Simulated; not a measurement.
Geometry relaxation, with input and output: C3H8Si (part 1 of 2)

System: C3H8Si.
Method: RKS PBE-D4/def2-SVP.

Figures and captions count atoms from 1; the log counts them from 0 in places.

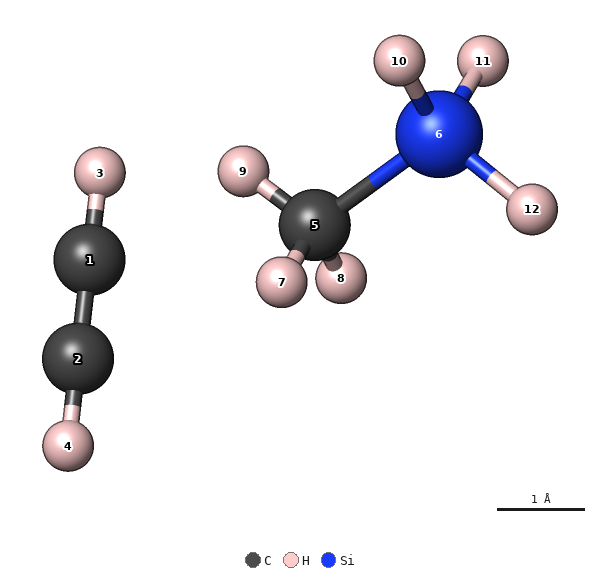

*The starting structure (ball-and-stick view, seen at a tilt; atoms are numbered from 1 in the order of the input).*

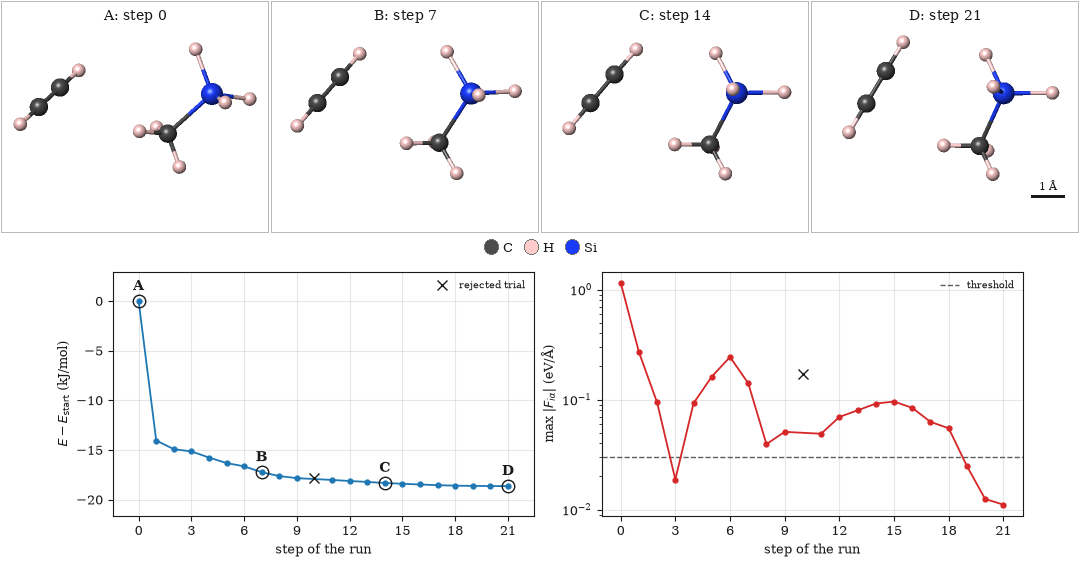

*Frames of the relaxation (ball-and-stick view, seen on its broad side) above the curves, on which the letters mark them (the first geometry is step 0 here and step 1 in the log).*

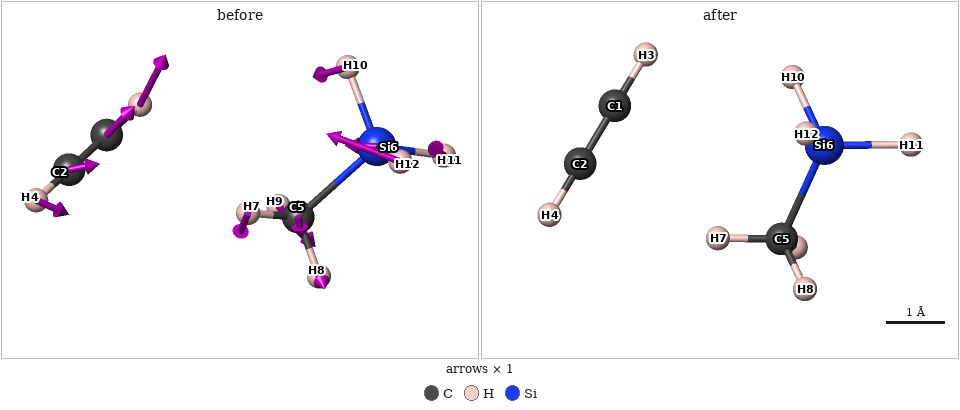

*Before (left) and after (right) the relaxation, at one scale (ball-and-stick view, seen on its broad side). The pink arrows give the displacements, at true length.*

After 21 geometry steps the energy has fallen by 18.6 kJ/mol. The largest force component goes from 1.2 to 0.011 eV/Å. The line search rejected the trial step at point 10 (counted from 0) and went back. The atom that moves furthest after the best rigid fit is H12 (1.37 Å). Largest moves by element: H 1.37 Å, C 0.89 Å, Si 0.57 Å. Distances before and after: Si6–H10 1.466 → 1.508 Å, Si6–H12 1.464 → 1.505 Å, C1–H3 1.050 → 1.082 Å, C1–C2 1.194 → 1.220 Å. (Atoms are counted from 1 in the order of the input.)

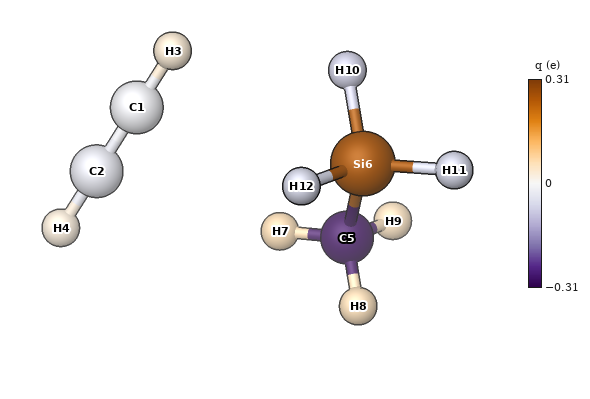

*Mulliken charges, as the colour of each atom (ball-and-stick view, seen at a tilt; atoms are numbered from 1 in the order of the input; Mulliken charges depend strongly on the basis).*

By element: C −0.30 to −0.02, H −0.08 to +0.08 and Si +0.26 e.

The input and output of the run follow.

### Input file
```yaml
crystal:
  periodic: [false, false, false]
  atoms:
    - {symbol: C, position_ang: [0.573000, -0.172300, -2.575400]}
    - {symbol: C, position_ang: [-0.311300, 0.225700, -3.271500]}
    - {symbol: H, position_ang: [1.348300, -0.522500, -1.959400]}
    - {symbol: H, position_ang: [-1.090500, 0.575800, -3.882100]}
    - {symbol: C, position_ang: [-0.542900, -0.601000, 0.832800]}
    - {symbol: Si, position_ang: [0.375700, 0.533300, 2.041500]}
    - {symbol: H, position_ang: [-0.759300, -0.093600, -0.103600]}
    - {symbol: H, position_ang: [-1.486900, -0.937800, 1.251600]}
    - {symbol: H, position_ang: [0.042000, -1.486100, 0.597800]}
    - {symbol: H, position_ang: [1.664300, 0.927000, 1.465000]}
    - {symbol: H, position_ang: [0.612300, -0.179500, 3.300000]}
    - {symbol: H, position_ang: [-0.424600, 1.731100, 2.303300]}
basis:
  gaussian: {orbitals: def2-SVP}
hamiltonian: {xc: pbe, dispersion: d4}
relax: {f_tol: 0.03, max_steps: 250}
```

Run as:
```bash
dft run in.yaml --threads 4 --pin off --events-out ev --progress --plain --max-ram 9574MiB
```

### What the program printed
```
Functional definition: PBE
  name "PBE"
  cite "Perdew, Burke & Ernzerhof, Phys. Rev. Lett. 77, 3865 (1996) doi:10.1103/PhysRevLett.77.3865"
  parent pbe
  parameter kappa = 0.804
  parameter beta = 0.06672455060314922
  exchange = pbe_x(kappa = kappa, mu = beta*pi^2/3)
  correlation = pbe_c(beta = beta)
1134 factors; their error is unknown
mean field evaluation 1: about -11091.8078 eV, gradient 6.4e1 eV
mean field evaluation 2: about -11082.2185 eV, gradient 8.4e1 eV
mean field evaluation 4: about -11102.6522 eV, gradient 5.7e0 eV
mean field evaluation 8: about -11102.6807 eV, gradient 1.4e-1 eV
mean field evaluation 16: about -11102.6808 eV, gradient 1.3e-5 eV
mean field -11102.68075547 eV, -408.0159920962 hartree, gradient 1.3e-5 eV, S^2 0.000000; 0 other end points of the search recorded, 0 dependent functions left out
the calculation of the forces begins
reference -11102.68079509 eV, -408.0159935522 hartree; 20, 20 occupied and 80, 80 virtual orbitals, 1134 factors
relax step   1: F+E_penalty+E_count = -11102.84596126 eV  Δ(F+E_penalty+E_count) = +0.000e0 eV  max|allowed force component| = 1.157e0 eV/Å  Δτ_max = 0.0000 Å  (26 SCF iters, accepted)
these checks for a lower state are left out or cut short: starts, cluster_reference, orbital_swaps, neighbouring_geometries, increment
1134 factors; their error is unknown
mean field -11102.82803935 eV, -408.0214046791 hartree, gradient 1.5e-5 eV, S^2 0.000000; 0 other end points of the search recorded, 0 dependent functions left out
[... from here on the field's lines of each further geometry are left out, up to the last ...]
relax step   2: F+E_penalty+E_count = -11102.99149965 eV  Δ(F+E_penalty+E_count) = -1.455e-1 eV  max|allowed force component| = 2.706e-1 eV/Å  Δτ_max = 0.0747 Å  (29 SCF iters, accepted)
relax step   3: F+E_penalty+E_count = -11103.00049697 eV  Δ(F+E_penalty+E_count) = -8.997e-3 eV  max|allowed force component| = 9.405e-2 eV/Å  Δτ_max = 0.0781 Å  (28 SCF iters, accepted)
relax step   4: F+E_penalty+E_count = -11103.00287286 eV  Δ(F+E_penalty+E_count) = -2.376e-3 eV  max|allowed force component| = 1.875e-2 eV/Å  Δτ_max = 0.0630 Å  (27 SCF iters, accepted)
relax step   5: F+E_penalty+E_count = -11103.00921585 eV  Δ(F+E_penalty+E_count) = -6.343e-3 eV  max|allowed force component| = 9.272e-2 eV/Å  Δτ_max = 0.1958 Å  (27 SCF iters, accepted)
relax step   6: F+E_penalty+E_count = -11103.01504595 eV  Δ(F+E_penalty+E_count) = -5.830e-3 eV  max|allowed force component| = 1.615e-1 eV/Å  Δτ_max = 0.1954 Å  (28 SCF iters, accepted)
relax step   7: F+E_penalty+E_count = -11103.01839468 eV  Δ(F+E_penalty+E_count) = -3.349e-3 eV  max|allowed force component| = 2.438e-1 eV/Å  Δτ_max = 0.1860 Å  (28 SCF iters, accepted)
relax step   8: F+E_penalty+E_count = -11103.02460325 eV  Δ(F+E_penalty+E_count) = -6.209e-3 eV  max|allowed force component| = 1.406e-1 eV/Å  Δτ_max = 0.0572 Å  (29 SCF iters, accepted)
relax step   9: F+E_penalty+E_count = -11103.02857846 eV  Δ(F+E_penalty+E_count) = -3.975e-3 eV  max|allowed force component| = 3.933e-2 eV/Å  Δτ_max = 0.0759 Å  (27 SCF iters, accepted)
relax step  10: F+E_penalty+E_count = -11103.03076653 eV  Δ(F+E_penalty+E_count) = -2.188e-3 eV  max|allowed force component| = 5.088e-2 eV/Å  Δτ_max = 0.1110 Å  (27 SCF iters, accepted)
relax step  11: F+E_penalty+E_count = -11103.03018809 eV  Δ(F+E_penalty+E_count) = +5.784e-4 eV  max|allowed force component| = 1.722e-1 eV/Å  Δτ_max = 0.1962 Å  (27 SCF iters, rejected (line search))
relax step  12: F+E_penalty+E_count = -11103.03265061 eV  Δ(F+E_penalty+E_count) = -1.884e-3 eV  max|allowed force component| = 4.891e-2 eV/Å  Δτ_max = 0.0957 Å  (27 SCF iters, accepted)
relax step  13: F+E_penalty+E_count = -11103.03373909 eV  Δ(F+E_penalty+E_count) = -1.088e-3 eV  max|allowed force component| = 6.947e-2 eV/Å  Δτ_max = 0.0977 Å  (27 SCF iters, accepted)
relax step  14: F+E_penalty+E_count = -11103.03470955 eV  Δ(F+E_penalty+E_count) = -9.705e-4 eV  max|allowed force component| = 7.979e-2 eV/Å  Δτ_max = 0.0671 Å  (27 SCF iters, accepted)
relax step  15: F+E_penalty+E_count = -11103.03581019 eV  Δ(F+E_penalty+E_count) = -1.101e-3 eV  max|allowed force component| = 9.192e-2 eV/Å  Δτ_max = 0.0845 Å  (27 SCF iters, accepted)
relax step  16: F+E_penalty+E_count = -11103.03662421 eV  Δ(F+E_penalty+E_count) = -8.140e-4 eV  max|allowed force component| = 9.593e-2 eV/Å  Δτ_max = 0.0554 Å  (27 SCF iters, accepted)
relax step  17: F+E_penalty+E_count = -11103.03739859 eV  Δ(F+E_penalty+E_count) = -7.744e-4 eV  max|allowed force component| = 8.409e-2 eV/Å  Δτ_max = 0.0529 Å  (27 SCF iters, accepted)
relax step  18: F+E_penalty+E_count = -11103.03810724 eV  Δ(F+E_penalty+E_count) = -7.087e-4 eV  max|allowed force component| = 6.270e-2 eV/Å  Δτ_max = 0.0611 Å  (27 SCF iters, accepted)
relax step  19: F+E_penalty+E_count = -11103.03860916 eV  Δ(F+E_penalty+E_count) = -5.019e-4 eV  max|allowed force component| = 5.485e-2 eV/Å  Δτ_max = 0.0554 Å  (27 SCF iters, accepted)
relax step  20: F+E_penalty+E_count = -11103.03888093 eV  Δ(F+E_penalty+E_count) = -2.718e-4 eV  max|allowed force component| = 2.484e-2 eV/Å  Δτ_max = 0.0488 Å  (27 SCF iters, accepted)
relax step  21: F+E_penalty+E_count = -11103.03901725 eV  Δ(F+E_penalty+E_count) = -1.363e-4 eV  max|allowed force component| = 1.248e-2 eV/Å  Δτ_max = 0.0423 Å  (27 SCF iters, accepted)
the calculation of the forces begins
reference -11102.85523224 eV, -408.0224039992 hartree; 20, 20 occupied and 80, 80 virtual orbitals, 1134 factors
relax step  22: F+E_penalty+E_count = -11103.03908690 eV  Δ(F+E_penalty+E_count) = -6.964e-5 eV  max|allowed force component| = 1.109e-2 eV/Å  Δτ_max = 0.0402 Å  (28 SCF iters, accepted)
1134 factors; their error is unknown
mean field -11102.85519403 eV, -408.0224025951 hartree, gradient 1.5e-5 eV, S^2 0.000000; 1 other end points of the search recorded, 0 dependent functions left out
the calculation of the forces begins
reference -11102.85523224 eV, -408.0224039992 hartree; 20, 20 occupied and 80, 80 virtual orbitals, 1134 factors
Total energy: -11103.03912510 eV, -408.0291619374 hartree
Atom 0 at     0.818522     0.613034    -2.182945 Å, force    -0.008767    -0.002983    -0.008701 eV/Å
Atom 1 at    -0.254380     0.485153    -2.750273 Å, force     0.011093     0.000904     0.006406 eV/Å
Atom 2 at     1.769018     0.723180    -1.677607 Å, force    -0.005765    -0.000051    -0.001336 eV/Å
Atom 3 at    -1.204768     0.376768    -3.255545 Å, force     0.004092     0.001436     0.003859 eV/Å
Atom 4 at    -0.803297    -0.963616     0.933147 Å, force     0.003812     0.002822     0.002291 eV/Å
Atom 5 at     0.442479     0.338107     1.499454 Å, force    -0.001304    -0.001444    -0.003196 eV/Å
Atom 6 at    -0.857239    -0.980469    -0.173728 Å, force     0.000602     0.000092     0.003951 eV/Å
Atom 7 at    -1.813501    -0.738883     1.330865 Å, force     0.002253    -0.001175    -0.001243 eV/Å
Atom 8 at    -0.508859    -1.972005     1.287205 Å, force    -0.002082     0.000088    -0.001361 eV/Å
Atom 9 at     1.817386     0.039221     0.955915 Å, force    -0.000390    -0.000210    -0.003005 eV/Å
Atom 10 at     0.547372     0.366627     3.002591 Å, force    -0.003530    -0.000941     0.001232 eV/Å
Atom 11 at     0.047366     1.712984     1.030919 Å, force    -0.000015     0.001464     0.001101 eV/Å
Dipole moment:    -0.124371    -0.102789    -0.104507 e Å
```

### Trajectory as extended XYZ (Å, eV, eV/Å), 22 frames, from step=1 to step=22
```
12
Properties=species:S:1:pos:R:3:forces:R:3 step=1 energy=-11102.84596
C     0.5730   -0.1723   -2.5754    1.1567  -0.5155   0.9033
C    -0.3113    0.2257   -3.2715   -1.1416   0.5158  -0.8949
H     1.3483   -0.5225   -1.9594    0.9656  -0.4277   0.7489
H    -1.0905    0.5758   -3.8821   -0.9683   0.4365  -0.7667
C    -0.5429   -0.6010    0.8328    0.3240   0.4457   0.4485
Si    0.3757    0.5333    2.0415   -0.4787  -0.6306  -0.6505
H    -0.7593   -0.0936   -0.1036   -0.1158   0.3892  -0.6248
H    -1.4869   -0.9378    1.2516   -0.6648  -0.2086   0.3491
H     0.0420   -1.4861    0.5978    0.4545  -0.6083  -0.1289
H     1.6643    0.9270    1.4650    0.6822   0.2487  -0.2471
H     0.6123   -0.1795    3.3000    0.1566  -0.3009   0.6790
H    -0.4246    1.7311    2.3033   -0.3704   0.6556   0.1841
12
Properties=species:S:1:pos:R:3:forces:R:3 step=2 energy=-11102.99150
C     0.6059   -0.1656   -2.6014   -0.2706   0.1186  -0.1965
C    -0.3177    0.2322   -3.2935    0.2688  -0.1148   0.2099
H     1.4167   -0.5159   -1.9887    0.2077  -0.0812   0.1420
H    -1.1319    0.5824   -3.9017   -0.1977   0.0864  -0.1543
C    -0.5619   -0.6144    0.8424    0.1079   0.1444   0.1575
Si    0.3682    0.5223    2.0377   -0.1547  -0.1889  -0.1838
H    -0.7680   -0.1031   -0.1126   -0.0240   0.0892  -0.1684
H    -1.5241   -0.9342    1.2763   -0.1632  -0.0477   0.0865
H     0.0269   -1.5208    0.6222    0.1053  -0.1562  -0.0321
H     1.6850    0.9363    1.4649    0.1906   0.0567  -0.0925
H     0.6259   -0.1748    3.3341    0.0440  -0.0928   0.1879
H    -0.4250    1.7556    2.3204   -0.1141   0.1863   0.0438
12
Properties=species:S:1:pos:R:3:forces:R:3 step=3 energy=-11103.00050
C     0.6358   -0.1499   -2.6145   -0.0941   0.0387  -0.0555
C    -0.3182    0.2323   -3.2749    0.0911  -0.0347   0.0694
H     1.4796   -0.4889   -2.0264   -0.0280   0.0191  -0.0294
H    -1.1640    0.5710   -3.8601    0.0368  -0.0139   0.0212
C    -0.5754   -0.6207    0.8461    0.0047   0.0124   0.0314
Si    0.3633    0.5178    2.0290   -0.0143  -0.0210  -0.0222
H    -0.7578   -0.1213   -0.1270    0.0031  -0.0136   0.0060
H    -1.5544   -0.9099    1.2798    0.0104  -0.0005  -0.0120
H    -0.0002   -1.5493    0.6520   -0.0120   0.0126   0.0009
H     1.6907    0.9273    1.4434   -0.0052  -0.0053  -0.0046
H     0.6288   -0.1762    3.3401    0.0020   0.0077  -0.0024
H    -0.4282    1.7678    2.3125    0.0055  -0.0014  -0.0028
12
Properties=species:S:1:pos:R:3:forces:R:3 step=4 energy=-11103.00287
C     0.6570   -0.1151   -2.5965   -0.0091   0.0050  -0.0026
C    -0.3067    0.2459   -3.2519    0.0048   0.0001   0.0057
H     1.5113   -0.4355   -2.0157    0.0096   0.0037   0.0057
H    -1.1599    0.5659   -3.8346   -0.0007   0.0004   0.0010
C    -0.5971   -0.6414    0.8581   -0.0092  -0.0088  -0.0188
Si    0.3660    0.5137    2.0010   -0.0093  -0.0024   0.0045
H    -0.7834   -0.1659   -0.1261    0.0108  -0.0009   0.0045
H    -1.5760   -0.9103    1.3036    0.0004  -0.0006   0.0120
H    -0.0344   -1.5804    0.6804   -0.0027   0.0010   0.0036
H     1.6896    0.8971    1.3907    0.0013  -0.0053  -0.0124
H     0.6428   -0.1512    3.3246    0.0019   0.0032   0.0004
H    -0.4090    1.7774    2.2666    0.0021   0.0046  -0.0037
12
Properties=species:S:1:pos:R:3:forces:R:3 step=5 energy=-11103.00922
C     0.7113   -0.0118   -2.5160   -0.0265   0.0124  -0.0342
C    -0.2779    0.2864   -3.1664    0.0424  -0.0112   0.0204
H     1.5928   -0.2765   -1.9460   -0.0284   0.0154   0.0034
H    -1.1508    0.5507   -3.7494    0.0165  -0.0058   0.0256
C    -0.6548   -0.7033    0.8786   -0.0622  -0.0401  -0.0616
Si    0.3730    0.5014    1.9116    0.0434  -0.0093  -0.0253
H    -0.8430   -0.2938   -0.1377    0.0115  -0.0188   0.0927
H    -1.6343   -0.9071    1.3615    0.0623   0.0201  -0.0267
H    -0.1281   -1.6741    0.7554   -0.0184   0.0721   0.0329
H     1.6844    0.7998    1.2208   -0.0519  -0.0148   0.0430
H     0.6796   -0.0802    3.2710   -0.0022   0.0265  -0.0520
H    -0.3522    1.8087    2.1164    0.0136  -0.0464  -0.0183
```

The run behind this (12 atoms in its input) took 26 s on 4 threads of Intel Xeon Platinum 8259CL. The host was shared with other jobs. The program was a development build.
